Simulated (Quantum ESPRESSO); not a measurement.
**Run report: H$_{2}$O, geometry relaxation (part 1 of 2)**

The run: geometry relaxation of H$_{2}$O (3 atoms in the cell). Method and program: Kohn-Sham DFT of a periodic cell, PBEsol, GBRV 1.5 PBEsol, no spin polarisation (Quantum ESPRESSO 7.5).

The structure derives from an entry of the Crystallography Open Database.

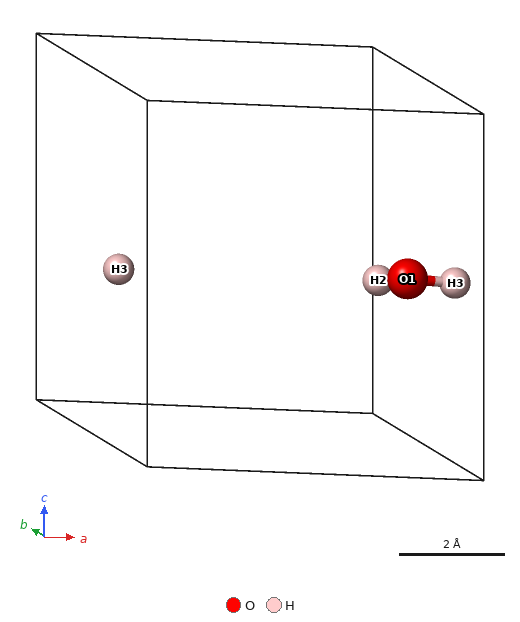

Figure 1. The starting structure (ball-and-stick view of the cell of the calculation, with the vacuum cut short, seen slightly off an axis; bonded neighbours outside the cell are drawn too; atoms are numbered from 1 in the order of the input). An atom can appear more than once, as a periodic image.

Input:
```
&CONTROL
  calculation = 'relax'
  prefix = 'pwscf'
  outdir = './tmp'
  pseudo_dir = './pseudo'
  tprnfor = .true.
  disk_io = 'low'
  nstep = 30
  forc_conv_thr = 0.002
  etot_conv_thr = 0.0001
  tefield = .true.
  dipfield = .true.
  max_seconds = 448
/
&SYSTEM
  ibrav = 0
  celldm(1) = 8
  nat = 3
  ntyp = 2
  ecutwfc = 40
  ecutrho = 200
  nbnd = 9
  occupations = 'smearing'
  smearing = 'mv'
  degauss = 0.00734986
  edir = 3
  emaxpos = 0.1377
  eopreg = 0.0471
  eamp = 0
/
&ELECTRONS
  conv_thr = 6d-08
  electron_maxstep = 150
  mixing_beta = 0.3
  mixing_mode = 'local-TF'
  tqr = .true.
/
&IONS
  upscale = 10
  ion_dynamics = 'bfgs'
/
ATOMIC_SPECIES
O     15.9990 o_pbesol_v1.2.uspp.F.UPF
H      1.0080 h_pbesol_v1.4.uspp.F.UPF
CELL_PARAMETERS alat
  1.5552454946909  -0.0000000000000   0.0000000000000
 -0.7776227473455   1.3468821075246   0.0000000000000
  0.0000000000000   0.0000000000000   5.0138062359064
ATOMIC_POSITIONS crystal
O      0.8237512600    0.1512713000    0.6658576700
H      0.7742395900    0.2666281600    0.6566774100
H      0.9939915000    0.2402349200    0.6586813200
K_POINTS automatic
2 2 1 0 0 0
```

Launched with:
```bash
OMP_NUM_THREADS=1 mpirun -n 4 pw.x -in pw.in > pw.out
```

Output:
```
This program is part of the open-source Quantum ESPRESSO suite
     for quantum simulation of materials; please cite
         "P. Giannozzi et al., J. Phys.:Condens. Matter 21 395502 (2009);
         "P. Giannozzi et al., J. Phys.:Condens. Matter 29 465901 (2017);
         "P. Giannozzi et al., J. Chem. Phys. 152 154105 (2020);
          URL
     in publications or presentations arising from this work. More details at

     Presently no symmetry can be used with electric field

     Subspace diagonalization in iterative solution of the eigenvalue problem:
     a serial algorithm will be used

     --------------------
     sticks:   dense  smooth     PW     G-vecs:    dense   smooth      PW
     Min         529     427    124                64175    45905    7240
     Max         535     428    125                64178    45912    7255
     Sum        2125    1711    499               256705   183635   29001

     Using Slab Decomposition

     bravais-lattice index     =            0
     lattice parameter (alat)  =       8.0000  a.u.
     unit-cell volume          =    5377.3220 (a.u.)^3
     number of atoms/cell      =            3
     number of atomic types    =            2
     number of electrons       =         8.00
     number of Kohn-Sham states=            9
     kinetic-energy cutoff     =      40.0000  Ry
     charge density cutoff     =     200.0000  Ry
     scf convergence threshold =      6.0E-08
     mixing beta               =       0.3000
     number of iterations used =            8  local-TF  mixing
     energy convergence thresh.=      1.0E-04
     force convergence thresh. =      2.0E-03
     Exchange-correlation= SLA  PW   PSX  PSC
                           (   1   4  10   8   0   0   0)
     nstep                     =           30

     celldm(1)=   8.000000  celldm(2)=   0.000000  celldm(3)=   0.000000
     celldm(4)=   0.000000  celldm(5)=   0.000000  celldm(6)=   0.000000

     crystal axes: (cart. coord. in units of alat)
               a(1) = (   1.555245  -0.000000   0.000000 )
               a(2) = (  -0.777623   1.346882   0.000000 )
               a(3) = (   0.000000   0.000000   5.013806 )

     reciprocal axes: (cart. coord. in units 2 pi/alat)
               b(1) = (  0.642985  0.371228 -0.000000 )
               b(2) = (  0.000000  0.742455 -0.000000 )
               b(3) = ( -0.000000 -0.000000  0.199449 )

     PseudoPot. # 1 for O  read from file:
     o_pbesol_v1.2.uspp.F.UPF
     Pseudo is Ultrasoft + core correction, Zval =  6.0
     Generated by new atomic code, or converted to UPF format
     Using radial grid of  737 points,  5 beta functions with:
                l(1) =   0
                l(2) =   0
                l(3) =   1
                l(4) =   1
                l(5) =   2
     Q(r) pseudized with  8 coefficients,  rinner =    0.900   0.900   0.900
                                                       0.900   0.900

     PseudoPot. # 2 for H  read from file:
     h_pbesol_v1.4.uspp.F.UPF
     Pseudo is Ultrasoft, Zval =  1.0
     Generated by new atomic code, or converted to UPF format
     Using radial grid of  615 points,  2 beta functions with:
                l(1) =   0
                l(2) =   0
     Q(r) pseudized with  8 coefficients,  rinner =    0.700

     atomic species   valence    mass     pseudopotential
     O                 6.00    15.99900     O ( 1.00)
     H                 1.00     1.00800     H ( 1.00)

     No symmetry found

   Cartesian axes

     site n.     atom                  positions (alat units)
         1        O      tau(   1) = (   1.1635034   0.2037446   3.3384813  )
         2        H      tau(   2) = (   0.9967965   0.3591167   3.2924533  )
         3        H      tau(   3) = (   1.3590887   0.3235681   3.3025005  )

     number of k points=     4  Marzari-Vanderbilt smearing, width (Ry)=  0.0073
                       cart. coord. in units 2pi/alat
        k(    1) = (   0.0000000   0.0000000   0.0000000), wk =   0.5000000
        k(    2) = (   0.0000000  -0.3712277   0.0000000), wk =   0.5000000
        k(    3) = (  -0.3214927  -0.1856139   0.0000000), wk =   0.5000000
        k(    4) = (  -0.3214927  -0.5568416   0.0000000), wk =   0.5000000

     Dense  grid:   256705 G-vectors     FFT dimensions: (  60,  60, 192)

     Smooth grid:   183635 G-vectors     FFT dimensions: (  54,  54, 162)
     Real space treatment of Q(r)

     Initializing real-space augmentation for DENSE grid
     Message from routine real_space_q:
     integrated real space q too different from target q
     Largest difference:   0.001911 for atom type # 1

     Initial potential from superposition of free atoms

     starting charge       8.0000, renormalised to       8.0000

     negative rho (up, down):  3.647E-04 0.000E+00

     Adding external electric field

     Computed dipole along edir(3) :
        Dipole               -0.0000 Ry au,         -0.0000 Debye
        Dipole field         -0.0000 Ry au,

        Potential amp.        0.0000 Ry
        Total length         38.2212 bohr

     Starting wfcs are    6 randomized atomic wfcs +    3 random wfcs

     Self-consistent Calculation

     iteration #  1     ecut=    40.00 Ry     beta= 0.30
     Davidson diagonalization with overlap
     ethr =  1.00E-02,  avg # of iterations =  8.5

     negative rho (up, down):  1.376E-06 0.000E+00

     Adding external electric field

     Computed dipole along edir(3) :
        Dipole               -0.0031 Ry au,         -0.0079 Debye
        Dipole field         -0.0000 Ry au,

        Potential amp.        0.0006 Ry
        Total length         38.2212 bohr

     total energy              =     -34.62095906 Ry
     estimated scf accuracy    <       0.45641345 Ry

     iteration #  2     ecut=    40.00 Ry     beta= 0.30
     Davidson diagonalization with overlap
     ethr =  5.71E-03,  avg # of iterations =  1.0

     negative rho (up, down):  6.593E-08 0.000E+00

     Adding external electric field

     Computed dipole along edir(3) :
        Dipole               -0.0107 Ry au,         -0.0273 Debye
        Dipole field         -0.0000 Ry au,

        Potential amp.        0.0019 Ry
        Total length         38.2212 bohr

     total energy              =     -34.54210515 Ry
     estimated scf accuracy    <       0.21254202 Ry

     iteration #  3     ecut=    40.00 Ry     beta= 0.30
     Davidson diagonalization with overlap
     ethr =  2.66E-03,  avg # of iterations =  2.0

     Adding external electric field

     Computed dipole along edir(3) :
        Dipole               -0.0190 Ry au,         -0.0482 Debye
        Dipole field         -0.0000 Ry au,

        Potential amp.        0.0034 Ry
        Total length         38.2212 bohr

     total energy              =     -34.56615776 Ry
     estimated scf accuracy    <       0.02597897 Ry

     iteration #  4     ecut=    40.00 Ry     beta= 0.30
     Davidson diagonalization with overlap
     ethr =  3.25E-04,  avg # of iterations =  6.0

     negative rho (up, down):  2.697E-07 0.000E+00

     Adding external electric field

     Computed dipole along edir(3) :
        Dipole               -0.0277 Ry au,         -0.0705 Debye
        Dipole field         -0.0001 Ry au,

        Potential amp.        0.0050 Ry
        Total length         38.2212 bohr

     total energy              =     -34.56354364 Ry
     estimated scf accuracy    <       0.00864212 Ry

     iteration #  5     ecut=    40.00 Ry     beta= 0.30
     Davidson diagonalization with overlap
     ethr =  1.08E-04,  avg # of iterations =  4.5

     negative rho (up, down):  3.216E-05 0.000E+00

     Adding external electric field

     Computed dipole along edir(3) :
        Dipole               -0.0470 Ry au,         -0.1194 Debye
        Dipole field         -0.0001 Ry au,

        Potential amp.        0.0084 Ry
        Total length         38.2212 bohr

     total energy              =     -34.56438045 Ry
     estimated scf accuracy    <       0.00291108 Ry

     iteration #  6     ecut=    40.00 Ry     beta= 0.30
     Davidson diagonalization with overlap
     ethr =  3.64E-05,  avg # of iterations =  8.0

     negative rho (up, down):  5.168E-03 0.000E+00

     Adding external electric field

     Computed dipole along edir(3) :
        Dipole               -0.0576 Ry au,         -0.1463 Debye
        Dipole field         -0.0001 Ry au,

        Potential amp.        0.0103 Ry
        Total length         38.2212 bohr

     total energy              =     -34.56413644 Ry
     estimated scf accuracy    <       0.00198258 Ry

     iteration #  7     ecut=    40.00 Ry     beta= 0.30
     Davidson diagonalization with overlap
     ethr =  2.48E-05,  avg # of iterations =  4.2

     negative rho (up, down):  2.238E-02 0.000E+00

     Adding external electric field

     Computed dipole along edir(3) :
        Dipole               -0.1209 Ry au,         -0.3072 Debye
        Dipole field         -0.0003 Ry au,

        Potential amp.        0.0216 Ry
        Total length         38.2212 bohr

     total energy              =     -34.56440620 Ry
     estimated scf accuracy    <       0.00070736 Ry

     iteration #  8     ecut=    40.00 Ry     beta= 0.30
     Davidson diagonalization with overlap
     ethr =  8.84E-06,  avg # of iterations =  7.0

     negative rho (up, down):  1.701E-02 0.000E+00

     Adding external electric field

     Computed dipole along edir(3) :
        Dipole               -0.1321 Ry au,         -0.3358 Debye
        Dipole field         -0.0003 Ry au,

        Potential amp.        0.0236 Ry
        Total length         38.2212 bohr

     total energy              =     -34.56437718 Ry
     estimated scf accuracy    <       0.00021737 Ry

     iteration #  9     ecut=    40.00 Ry     beta= 0.30
     Davidson diagonalization with overlap
     ethr =  2.72E-06,  avg # of iterations =  8.8

     negative rho (up, down):  5.290E-03 0.000E+00

     Adding external electric field

     Computed dipole along edir(3) :
        Dipole               -0.1975 Ry au,         -0.5020 Debye
        Dipole field         -0.0005 Ry au,

        Potential amp.        0.0353 Ry
        Total length         38.2212 bohr

     total energy              =     -34.56412923 Ry
     estimated scf accuracy    <       0.00017480 Ry

     iteration # 10     ecut=    40.00 Ry     beta= 0.30
     Davidson diagonalization with overlap
     ethr =  2.19E-06,  avg # of iterations =  9.2

     negative rho (up, down):  2.025E-03 0.000E+00

     Adding external electric field

     Computed dipole along edir(3) :
        Dipole               -0.2042 Ry au,         -0.5190 Debye
        Dipole field         -0.0005 Ry au,

        Potential amp.        0.0365 Ry
        Total length         38.2212 bohr

     total energy              =     -34.56418558 Ry
     estimated scf accuracy    <       0.00002651 Ry

     iteration # 11     ecut=    40.00 Ry     beta= 0.30
     Davidson diagonalization with overlap
     ethr =  3.31E-07,  avg # of iterations =  8.0

     negative rho (up, down):  1.199E-03 0.000E+00

     Adding external electric field

     Computed dipole along edir(3) :
        Dipole               -0.2066 Ry au,         -0.5250 Debye
        Dipole field         -0.0005 Ry au,

        Potential amp.        0.0369 Ry
        Total length         38.2212 bohr

     total energy              =     -34.56418139 Ry
     estimated scf accuracy    <       0.00000920 Ry

     iteration # 12     ecut=    40.00 Ry     beta= 0.30
     Davidson diagonalization with overlap
     c_bands:  1 eigenvalues not converged
     ethr =  1.15E-07,  avg # of iterations =  9.5

     negative rho (up, down):  1.195E-03 0.000E+00

     Adding external electric field

     Computed dipole along edir(3) :
        Dipole               -0.2004 Ry au,         -0.5094 Debye
        Dipole field         -0.0005 Ry au,

        Potential amp.        0.0358 Ry
        Total length         38.2212 bohr

     total energy              =     -34.56417445 Ry
     estimated scf accuracy    <       0.00000129 Ry

     iteration # 13     ecut=    40.00 Ry     beta= 0.30
     Davidson diagonalization with overlap
     ethr =  1.61E-08,  avg # of iterations =  2.8

     negative rho (up, down):  1.334E-03 0.000E+00

     Adding external electric field

     Computed dipole along edir(3) :
        Dipole               -0.1959 Ry au,         -0.4980 Debye
        Dipole field         -0.0005 Ry au,

        Potential amp.        0.0350 Ry
        Total length         38.2212 bohr

     total energy              =     -34.56417668 Ry
     estimated scf accuracy    <       0.00000406 Ry

     iteration # 14     ecut=    40.00 Ry     beta= 0.30
     Davidson diagonalization with overlap
     ethr =  1.61E-08,  avg # of iterations =  2.0

     negative rho (up, down):  1.305E-03 0.000E+00

     Adding external electric field

     Computed dipole along edir(3) :
        Dipole               -0.1940 Ry au,         -0.4932 Debye
        Dipole field         -0.0005 Ry au,

        Potential amp.        0.0347 Ry
        Total length         38.2212 bohr

     total energy              =     -34.56418014 Ry
     estimated scf accuracy    <       0.00000015 Ry

     iteration # 15     ecut=    40.00 Ry     beta= 0.30
     Davidson diagonalization with overlap
     ethr =  1.81E-09,  avg # of iterations =  2.0

     negative rho (up, down):  1.308E-03 0.000E+00

     Adding external electric field

     Computed dipole along edir(3) :
        Dipole               -0.1935 Ry au,         -0.4919 Debye
        Dipole field         -0.0005 Ry au,

        Potential amp.        0.0346 Ry
        Total length         38.2212 bohr

     End of self-consistent calculation

          k = 0.0000 0.0000 0.0000 ( 23049 PWs)   bands (ev):

   -24.9398 -12.7745  -9.2279  -7.1086  -1.3703  -0.1943   0.1156   0.7924
     0.9456

          k = 0.0000-0.3712 0.0000 ( 22950 PWs)   bands (ev):

   -24.9397 -12.7751  -9.2343  -7.1080  -0.6752   0.5049   0.9297   1.0372
     1.2184

          k =-0.3215-0.1856 0.0000 ( 22950 PWs)   bands (ev):

   -24.9397 -12.7768  -9.2307  -7.1074  -0.4846   0.1658   0.9421   0.9817
     1.2429

          k =-0.3215-0.5568 0.0000 ( 22950 PWs)   bands (ev):

   -24.9397 -12.7771  -9.2301  -7.1074  -0.4433   0.1196   0.9433   0.9796
     1.2487

     the Fermi energy is    -4.7984 ev

!    total energy              =     -34.56417979 Ry
     estimated scf accuracy    <       0.00000002 Ry
     smearing contrib. (-TS)   =       0.00000000 Ry
     internal energy E=F+TS    =     -34.56417979 Ry

     The total energy is F=E-TS. E is the sum of the following terms:
     one-electron contribution =     -79.20003777 Ry
     hartree contribution      =      41.05295596 Ry
     xc contribution           =      -8.53085868 Ry
     ewald contribution        =      12.11367318 Ry
     electric field correction =       0.00008753 Ry

     convergence has been achieved in  15 iterations

     negative rho (up, down):  1.308E-03 0.000E+00

     Forces acting on atoms (cartesian axes, Ry/au):

     atom    1 type  1   force =    -0.00116201    0.00597395   -0.00302783
     atom    2 type  2   force =     0.00385237   -0.00406334    0.00176157
     atom    3 type  2   force =    -0.00269035   -0.00191061    0.00126626

     Total force =     0.009652     Total SCF correction =     0.000248

     BFGS Geometry Optimization
     Energy error            =      9.3E-05 Ry
     Gradient error          =      6.0E-03 Ry/Bohr

     number of scf cycles    =   1
     number of bfgs steps    =   0

     energy             new  =     -34.5641797902 Ry

     new trust radius        =       0.0067975119 bohr
     new conv_thr            =       0.0000000600 Ry

ATOMIC_POSITIONS (crystal)
O                0.8239350775        0.1518257244        0.6657821826
H                0.7743606637        0.2662510535        0.6567213279
H                0.9936866088        0.2400576022        0.6587128894

     NEW-OLD atomic charge density approx. for the potential

     negative rho (up, down):  1.313E-03 0.000E+00
```

Cost: the PBEsol relaxation behind this (3 atoms in its input) took 29 s (wall time) on 4 MPI ranks of Arm Neoverse V1. The host was shared, so the time is rough.
